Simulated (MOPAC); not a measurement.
# NH3 (ammonia): AM1

What is the vertical ionisation energy of NH3 (ammonia) at AM1? 

The results are computed with MOPAC 23.2.5.

3 further runs of the same task are left out: 3 set aside as unsound or not needed.

**Experimental background.**

NIST CCCBDB quotes, for the gas: vertical ionisation energy 10.82 eV.

The runs below are set against these values where they give the same quantity.

## 1. The molecule

The species is NH3 (4 atoms), meant as a singlet with charge 0. As SMILES, `N`. The shape was relaxed beforehand at AM1.

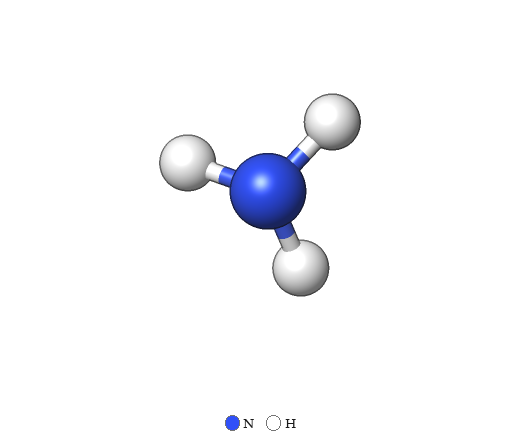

Viewed from a chosen angle; nitrogen blue, hydrogen white.

## 2. Vibrational wavenumbers at AM1

Contents of h3n.mop:

```
AM1 FORCE THERMO(200,600,200) THREADS=1 AUX(PRECISION=6)
H3N

N -0.081885 1 0.224776 1 0.107936 1
H 0.484266 1 -0.260953 1 0.770686 1
H -0.891032 1 -0.323270 1 -0.093691 1
H 0.440039 1 0.357383 1 -0.732138 1
```

Launch:

```bash
mopac h3n.mop
```

h3n.out:

```text
MOPAC v23.2.5
AM1 CALCULATION RESULTS
[...]
           Empirical Formula: H3 N  =     4 atoms
      MOLECULAR POINT GROUP   :   C3v
[...]
 DIPOLE           X         Y         Z       TOTAL
 POINT-CHG.     0.219     0.307     0.522     0.644
 HYBRID         0.408     0.573     0.975     1.203
 SUM            0.627     0.881     1.497     1.847
          GRADIENT NORM =   0.03012
[...]
          ZERO POINT ENERGY      21.633 KCAL/MOL
[...]
 FREQUENCY          1142.78         N 1 -- H 4         +33.3% ( 49.9%)      3.4%
[...]
 FREQUENCY          1763.90         N 1 -- H 3         +57.8% ( 61.4%)      0.3%
[...]
 FREQUENCY          3464.12         N 1 -- H 4         +60.5% ( 79.4%)     98.4%
[...]
 FREQUENCY          3533.93         N 1 -- H 3         +33.3% ( 55.6%)     99.6%
[...]
   TEMP. (K)   PARTITION FUNCTION   H.O.F.    ENTHALPY  HEAT CAPACITY ENTROPY
                                   KCAL/MOL   CAL/MOLE    CAL/K/MOL  CAL/K/MOL
 298.00  VIB.     0.1004D+01                    15.1957     0.3027     0.0598
         ROT.     0.6716D+02                   888.2803     2.9808    11.3412
         INT.     0.6746D+02                   903.4760     3.2835    11.4010
         TRA.     0.6795D+26                  1480.4672     4.9680    34.4392
         TOT.                       -7.294    2383.9432     8.2515    45.8402
 200.00  VIB.     0.1000D+01                     0.9101     0.0381     0.0051
         ROT.     0.3693D+02                   596.1613     2.9808    10.1525
[...]
           FORCE CONSTANT IN CARTESIAN COORDINATES (Millidynes/A)
    ATOM   CHEMICAL       X               Y               Z
   NUMBER   SYMBOL  FORCE CONSTANT  FORCE CONSTANT  FORCE CONSTANT
      1       N        8.829896        8.091050        5.254719
      2       H        6.775800        0.866030        0.535549
      3       H        1.603275        6.038560        0.535543
      4       H        1.603561        2.150509        4.423309
[...]
 * JOB ENDED NORMALLY *
[...]
```

Wall time 0.04 s (1 thread of AMD EPYC 9R45 (Zen 5), shared host).

## 3. The doublet cation: a single-point energy at AM1

Contents of job.mop:

```
AM1 DISP UHF CHARGE=1 1SCF THREADS=1 AUX(PRECISION=6)
H3N, AM1

N     -0.081885 1     0.224776 1     0.107936 1
H      0.484266 1    -0.260953 1     0.770686 1
H     -0.891032 1    -0.323270 1    -0.093691 1
H      0.440039 1     0.357383 1    -0.732138 1
```

Launch:

```bash
mopac job.mop
```

job.out, shortened:

```text
MOPAC v23.2.5
AM1 CALCULATION RESULTS
[...]
           Empirical Formula: H3 N  =     4 atoms
      MOLECULAR POINT GROUP   :   C3v
[...]
     SCF FIELD WAS ACHIEVED
[...]
                              SUM =        223.79527 KCAL/MOL = FINAL HEAT OF FORMATION
          TOTAL ENERGY            =       -238.57056 EV
          ELECTRONIC ENERGY       =       -424.68692 EV
          CORE-CORE REPULSION     =        186.11636 EV
          COSMO AREA              =         47.55 SQUARE ANGSTROMS
          COSMO VOLUME            =         29.84 CUBIC ANGSTROMS
          IONIZATION POTENTIAL    =         23.062118 EV
          ALPHA SOMO LUMO (EV)    =        -23.062 -5.030
          BETA  SOMO LUMO (EV)    =        -25.309 -9.638
          NO. OF ALPHA ELECTRONS  =          4
          NO. OF BETA  ELECTRONS  =          3
          MOLECULAR WEIGHT        =         17.0304         POINT GROUP:  C3v
[...]
                             CARTESIAN COORDINATES
   1    N       -0.081885000     0.224776000     0.107936000
   2    H        0.484266000    -0.260953000     0.770686000
   3    H       -0.891032000    -0.323270000    -0.093691000
   4    H        0.440039000     0.357383000    -0.732138000
           Empirical Formula: H3 N  =     4 atoms
      MOLECULAR POINT GROUP   :   C3v
[...]
              NET ATOMIC CHARGES AND DIPOLE CONTRIBUTIONS
  ATOM NO.   TYPE          CHARGE      No. of ELECS.   s-Pop       p-Pop
    1          N           0.171953        4.8280     1.49912     3.32892
    2          H           0.276013        0.7240     0.72399
    3          H           0.276009        0.7240     0.72399
    4          H           0.276025        0.7240     0.72398
 DIPOLE           X         Y         Z       TOTAL
 POINT-CHG.     0.291    -0.939    -0.395     1.059
 HYBRID         0.040    -0.129    -0.054     0.146
 SUM            0.331    -1.068    -0.449     1.205
[...]
                    (S**2)  =    0.754957
[...]
 * JOB ENDED NORMALLY *
[...]
```

It took 0.04 s on 1 thread of AMD EPYC 9R45 (Zen 5), shared host.

## 4. Outcome

Level: AM1.

| quantity | value |
| --- | --- |
| run 2, AM1: heat of formation | -7.3 kcal/mol |
| doublet cation: total energy | -8.76731 Eh |
| doublet cation: HOMO energy (over α and β) | -23.06 eV |
| doublet cation: LUMO energy (over α and β) | -9.64 eV |
| doublet cation: heat of formation | 223.8 kcal/mol |
| doublet cation: ⟨S²⟩ | 0.755 |
| vertical ionisation energy (to the doublet cation) | 10.021 eV |

In words: Removing an electron at fixed nuclei costs 10.02 eV (967 kJ/mol). The measured vertical value is 10.82 eV (NIST CCCBDB): this level is 0.80 eV (7 %) too low.
